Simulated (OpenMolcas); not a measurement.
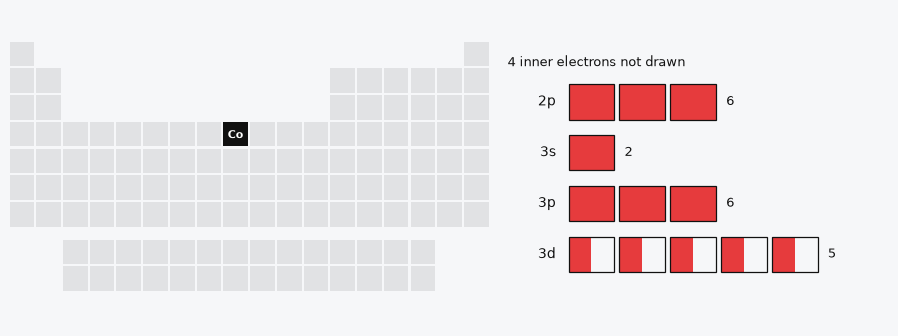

Left, the place of cobalt in the periodic table; right, the outer shells of the leading configuration of the lowest level: a box for each of the 2l + 1 orbitals, shaded by the share of the shell that is filled, with the electron count at the right.

## Run report: Co⁴⁺, multiconfigurational calculation (part 1 of 2)

Co⁴⁺, among 6 point charges of −1.1 e at 1.72 Å, octahedron (Oh), whose field is part of the energies. Computed at this level: state-averaged CASSCF, active space 5 electrons in the shell 3d, basis ANO-RCC-VTZP, DKH2 scalar Hamiltonian, spin-orbit coupling by RASSI with atomic mean-field integrals (OpenMolcas).

## Input
```
&GATEWAY
Coord
1

Co 0.0 0.0 0.0
Basis=ANO-RCC-VTZP
Group=XYZ
NoMove
AngMom=0.0 0.0 0.0
AMFI
XField
3 Angstrom 0
1.720000 0.000000 0.000000 -1.100000
0.000000 1.720000 0.000000 -1.100000
0.000000 0.000000 1.720000 -1.100000
&SEWARD
&RASSCF
FileOrb=start.orb
Symmetry=1
Spin=6
nActEl=5 0 0
Inactive=3 6
Ras2=5 0
CIRoot=1 1 1
SDav=1
CIMx=300
Iter=120 100
PrWF=0.3
OrbListing=Nothing
MaxOrb=0
>>> COPY $Project.JobIph JOB001
&RASSCF
FileOrb=start.orb
Symmetry=1
Spin=4
nActEl=5 0 0
Inactive=3 6
Ras2=5 0
CIRoot=24 24 1
SDav=24
CIMx=300
Iter=120 100
PrWF=0.3
OrbListing=Nothing
MaxOrb=0
>>> COPY $Project.JobIph JOB002
&RASSCF
FileOrb=start.orb
Symmetry=1
Spin=2
nActEl=5 0 0
Inactive=3 6
Ras2=5 0
CIRoot=75 75 1
SDav=75
CIMx=300
Iter=120 100
PrWF=0.3
OrbListing=Nothing
MaxOrb=0
>>> COPY $Project.JobIph JOB003
&RASSI
NrOfJobIphs=3 1 24 75
1
1 2 3 4 5 6 7 8 9 10 11 12 13 14 15 16 17 18 19 20 21 22 23 24
1 2 3 4 5 6 7 8 9 10 11 12 13 14 15 16 17 18 19 20 21 22 23 24 25 26 27
28 29 30 31 32 33 34 35 36 37 38 39 40 41 42 43 44 45 46 47 48 49 50 51
52 53 54 55 56 57 58 59 60 61 62 63 64 65 66 67 68 69 70 71 72 73 74 75
IphNames
JOB001
JOB002
JOB003
EJob
SpinOrbit
DIPRint=1.0
SOCoupling=1000.0
Subsets=2
Property=9
'ANGMOM' 1 'ANGMOM' 2 'ANGMOM' 3 'MLTPL  1' 1 'MLTPL  1' 2 'MLTPL  1' 3
'AMFI' 1 'AMFI' 2 'AMFI' 3
SOProperty=3
'ANGMOM' 1 'ANGMOM' 2 'ANGMOM' 3
```

The file start.orb holds starting orbitals from an earlier step. A driver script formed the levels outside the program, from RASSI's spin-orbit matrix and the active-space energies, averaged over the components of each term or state.

Launched with:
```bash
OMP_NUM_THREADS=1 MOLCAS_MEM=1689 MOLCAS_PROJECT=a pymolcas a.inp > a.log  # once for each step of the input, in one work folder
```

## Output (extracts)
```
--- SEWARD ---
Basis set label: CO.ANO-RCC...6S5P3D2F1G.

      Electronic valence basis set:
      ------------------
      Associated Effective Charge  27.000000 au
      Associated Actual Charge     27.000000 au
      Nuclear Model: Point charge

      Shell  nPrim  nBasis  Cartesian Spherical Contaminant
         s      21       6        X
         p      15       5        X
         d      10       3                 X
         f       6       2                 X
         g       4       1                 X
                  Relativistic Douglas-Kroll-Hess integrals:
                    - DKH order of Hamiltonian: 2
                    - DKH order of Properties : 0
                  Atomic mean-field integrals
--- RASSCF ---
Wave function specifications:
      -----------------------------

      Number of closed shell electrons          18
      Number of electrons in active shells       5
      Max number of holes in RAS1 space          0
      Max nr of electrons in RAS3 space          0
      Number of inactive orbitals                9
      Number of active orbitals                  5
      Number of secondary orbitals              45
      Spin quantum number                      2.5
      State symmetry                             1
Orbital specifications:
      -----------------------

      Symmetry species                           1   2
                                                ag  au
      Frozen orbitals                            0   0
      Inactive orbitals                          3   6
      Active orbitals                            5   0
      RAS1 orbitals                              0   0
      RAS2 orbitals                              5   0
      RAS3 orbitals                              0   0
      Secondary orbitals                        22  23
      Deleted orbitals                           0   0
      Number of basis functions                 30  29
      Number of CSFs                             1
      Number of root(s) required                 1
      Iter CI   SX   CI       RASSCF       Energy    max ROT     max BLB   max BLB  Level Ln srch  Step   QN
          iter iter root      energy       change     param      element    value   shift minimum  type update
 Nr of preliminary CI iterations:   1
      Total energies have been shifted. Add                -1000.00 au
        1   1    8    1  -395.39984302    0.00E+00  -2.20E-01*   5  11 2 -7.19E-01*  0.00   0.00    SX    NO
        2   1    8    1  -396.12495334   -7.25E-01*  2.67E-02    4  10 2  3.41E-01*  0.00   0.00    SX    NO
        3   1    8    1  -396.15749867   -3.25E-02*  2.61E-02    5  11 2 -7.41E-02*  0.00   0.00    SX    NO
        4   1    8    1  -396.16270079   -5.20E-03*  1.33E-02    6  12 2  5.27E-02*  0.00   0.00    SX    NO
        5   1    8    1  -396.16405849   -1.36E-03*  4.86E-03    5  11 2 -2.69E-02*  0.00   0.65    QN   YES
        6   1    6    1  -396.16464995   -5.91E-04*  2.29E-04    4  10 2 -5.29E-04*  0.00   1.03    QN   YES
        7   1    5    1  -396.16465058   -6.31E-07* -6.32E-05    5  18 1  7.23E-05   0.00   0.93    QN   YES
        8   1    4    1  -396.16465060   -1.61E-08* -1.30E-05    5  11 2  2.31E-05   0.00   0.77    QN   YES
        9   1    3    1  -396.16465060   -1.85E-09  -3.41E-07    7  15 1  6.35E-07   0.00   1.00    QN   YES
      Convergence after  9 iterations
       10   1    3    1  -396.16465060   -2.05E-12  -3.41E-07    4  10 2  1.34E-07   0.00   1.00    QN   YES
      Natural orbitals and occupation numbers for root  1
      sym 1:   1.000000   1.000000   1.000000   1.000000   1.000000
::    RASSCF root number  1 Total energy:  -1396.16465060
--- RASSCF ---
Wave function specifications:
      -----------------------------

      Number of closed shell electrons          18
      Number of electrons in active shells       5
      Max number of holes in RAS1 space          0
      Max nr of electrons in RAS3 space          0
      Number of inactive orbitals                9
      Number of active orbitals                  5
      Number of secondary orbitals              45
      Spin quantum number                      1.5
      State symmetry                             1
Orbital specifications:
      -----------------------

      Symmetry species                           1   2
                                                ag  au
      Frozen orbitals                            0   0
      Inactive orbitals                          3   6
      Active orbitals                            5   0
      RAS1 orbitals                              0   0
      RAS2 orbitals                              5   0
      RAS3 orbitals                              0   0
      Secondary orbitals                        22  23
      Deleted orbitals                           0   0
      Number of basis functions                 30  29
      Number of CSFs                            24
      Number of root(s) required                24
      Iter CI   SX   CI       RASSCF       Energy    max ROT     max BLB   max BLB  Level Ln srch  Step   QN
          iter iter root      energy       change     param      element    value   shift minimum  type update
 Nr of preliminary CI iterations:   1
      Total energies have been shifted. Add                -1000.00 au
        1   1    6    0  -395.91815571    0.00E+00  -1.37E-02    8  16 1 -2.60E-02*  0.00   0.00    SX    NO
        2   1    8    0  -395.91939561   -1.24E-03*  5.07E-03    4  12 2 -2.25E-02*  0.00   0.00    SX    NO
        3   1    7    0  -395.91959310   -1.97E-04* -3.09E-03    4  12 2  9.81E-03*  0.00   0.00    SX    NO
        4   1    7    0  -395.91964994   -5.68E-05*  1.68E-03    4  12 2 -5.70E-03*  0.00   0.00    SX    NO
        5   1    7    0  -395.91966727   -1.73E-05* -5.98E-04    4  12 2  3.11E-03*  0.00   0.64    QN   YES
        6   1    4    0  -395.91967480   -7.53E-06* -1.76E-06    4  12 2  5.13E-06   0.00   1.00    QN   YES
        7   1    3    0  -395.91967480   -3.73E-11  -4.66E-07    7  20 1 -5.39E-07   0.00   0.95    QN   YES
      Convergence after  7 iterations
        8   1    3    0  -395.91967480    6.82E-13  -4.66E-07    4  12 2 -1.27E-07   0.00   0.95    QN   YES
      Natural orbitals and occupation numbers for root  1
      sym 1:   1.031822   1.496014   0.501445   1.010689   0.960031
      Natural orbitals and occupation numbers for root  2
      sym 1:   0.488526   1.016702   1.009603   1.510080   0.975089
      Natural orbitals and occupation numbers for root  3
      sym 1:   1.494516   1.033001   0.958661   1.011077   0.502745
::    RASSCF root number  1 Total energy:  -1395.97410806
::    RASSCF root number  2 Total energy:  -1395.97410806
::    RASSCF root number  3 Total energy:  -1395.97410806
::    RASSCF root number  4 Total energy:  -1395.97199281
::    RASSCF root number  5 Total energy:  -1395.97199281
::    RASSCF root number  6 Total energy:  -1395.97199281
::    RASSCF root number  7 Total energy:  -1395.97115676
::    RASSCF root number  8 Total energy:  -1395.97115676
::    RASSCF root number  9 Total energy:  -1395.97067976
::    RASSCF root number 10 Total energy:  -1395.93812204
::    RASSCF root number 11 Total energy:  -1395.93812204
::    RASSCF root number 12 Total energy:  -1395.93812204
::    RASSCF root number 13 Total energy:  -1395.92557994
::    RASSCF root number 14 Total energy:  -1395.92557994
::    RASSCF root number 15 Total energy:  -1395.92557994
::    RASSCF root number 16 Total energy:  -1395.92385135
::    RASSCF root number 17 Total energy:  -1395.92385135
::    RASSCF root number 18 Total energy:  -1395.84173360
::    RASSCF root number 19 Total energy:  -1395.84173360
::    RASSCF root number 20 Total energy:  -1395.84173360
::    RASSCF root number 21 Total energy:  -1395.83931094
::    RASSCF root number 22 Total energy:  -1395.83931094
::    RASSCF root number 23 Total energy:  -1395.83931094
::    RASSCF root number 24 Total energy:  -1395.83895706
--- RASSCF ---
Wave function specifications:
      -----------------------------

      Number of closed shell electrons          18
      Number of electrons in active shells       5
      Max number of holes in RAS1 space          0
      Max nr of electrons in RAS3 space          0
      Number of inactive orbitals                9
      Number of active orbitals                  5
      Number of secondary orbitals              45
      Spin quantum number                      0.5
      State symmetry                             1
Orbital specifications:
      -----------------------

      Symmetry species                           1   2
                                                ag  au
      Frozen orbitals                            0   0
      Inactive orbitals                          3   6
      Active orbitals                            5   0
      RAS1 orbitals                              0   0
      RAS2 orbitals                              5   0
      RAS3 orbitals                              0   0
      Secondary orbitals                        22  23
      Deleted orbitals                           0   0
      Number of basis functions                 30  29
      Number of CSFs                            75
      Number of root(s) required                75
      Iter CI   SX   CI       RASSCF       Energy    max ROT     max BLB   max BLB  Level Ln srch  Step   QN
          iter iter root      energy       change     param      element    value   shift minimum  type update
 Nr of preliminary CI iterations:   1
      Total energies have been shifted. Add                -1000.00 au
        1   1    6    0  -395.77360322    0.00E+00   8.10E-03    8  16 1 -1.54E-02*  0.00   0.00    SX    NO
        2   1    7    0  -395.77405247   -4.49E-04* -2.98E-03    6  10 2 -1.36E-02*  0.00   0.00    SX    NO
        3   1    7    0  -395.77412371   -7.12E-05*  1.82E-03    6  10 2  5.91E-03*  0.00   0.00    SX    NO
        4   1    7    0  -395.77414436   -2.06E-05* -9.84E-04    6  10 2 -3.46E-03*  0.00   0.00    SX    NO
        5   1    7    0  -395.77415066   -6.30E-06*  3.51E-04    6  10 2  1.88E-03*  0.00   0.64    QN   YES
        6   1    4    0  -395.77415341   -2.76E-06*  5.68E-07    8  16 1 -1.56E-06   0.00   1.00    QN   YES
        7   1    2    0  -395.77415341   -5.00E-12   3.77E-08    6  10 2 -1.83E-07   0.00   1.04    QN   YES
      Convergence after  7 iterations
        8   1    2    0  -395.77415341    2.05E-12   3.77E-08    6  13 2 -4.94E-08   0.00   1.04    QN   YES
      Natural orbitals and occupation numbers for root  1
      sym 1:   0.665726   1.342458   1.322940   1.022731   0.646145
      Natural orbitals and occupation numbers for root  2
      sym 1:   1.327181   1.019058   0.664398   1.343388   0.645975
      Natural orbitals and occupation numbers for root  3
      sym 1:   0.633652   1.307242   1.057101   1.304744   0.697260
::    RASSCF root number  1 Total energy:  -1395.89252668
::    RASSCF root number  2 Total energy:  -1395.89252668
::    RASSCF root number  3 Total energy:  -1395.89252668
::    RASSCF root number  4 Total energy:  -1395.89144503
::    RASSCF root number  5 Total energy:  -1395.89066347
::    RASSCF root number  6 Total energy:  -1395.89066347
::    RASSCF root number  7 Total energy:  -1395.89066347
::    RASSCF root number  8 Total energy:  -1395.89039213
::    RASSCF root number  9 Total energy:  -1395.89039213
::    RASSCF root number 10 Total energy:  -1395.89039213
::    RASSCF root number 11 Total energy:  -1395.88988864
::    RASSCF root number 12 Total energy:  -1395.88988864
::    RASSCF root number 13 Total energy:  -1395.88878760
::    RASSCF root number 14 Total energy:  -1395.85948326
::    RASSCF root number 15 Total energy:  -1395.85948326
::    RASSCF root number 16 Total energy:  -1395.85948326
::    RASSCF root number 17 Total energy:  -1395.85356782
::    RASSCF root number 18 Total energy:  -1395.85356782
::    RASSCF root number 19 Total energy:  -1395.84633185
::    RASSCF root number 20 Total energy:  -1395.84633185
::    RASSCF root number 21 Total energy:  -1395.84633185
::    RASSCF root number 22 Total energy:  -1395.84473267
::    RASSCF root number 23 Total energy:  -1395.84135595
::    RASSCF root number 24 Total energy:  -1395.84135595
::    RASSCF root number 25 Total energy:  -1395.84135595
::    RASSCF root number 26 Total energy:  -1395.82748581
::    RASSCF root number 27 Total energy:  -1395.82748581
::    RASSCF root number 28 Total energy:  -1395.82748581
::    RASSCF root number 29 Total energy:  -1395.82615024
::    RASSCF root number 30 Total energy:  -1395.82615024
```

(Continued in part 2.) Outcome of the run: converged.

The OpenMolcas run behind this took 39 s on one thread of Arm Neoverse N1. The host was shared, so the time is rough.
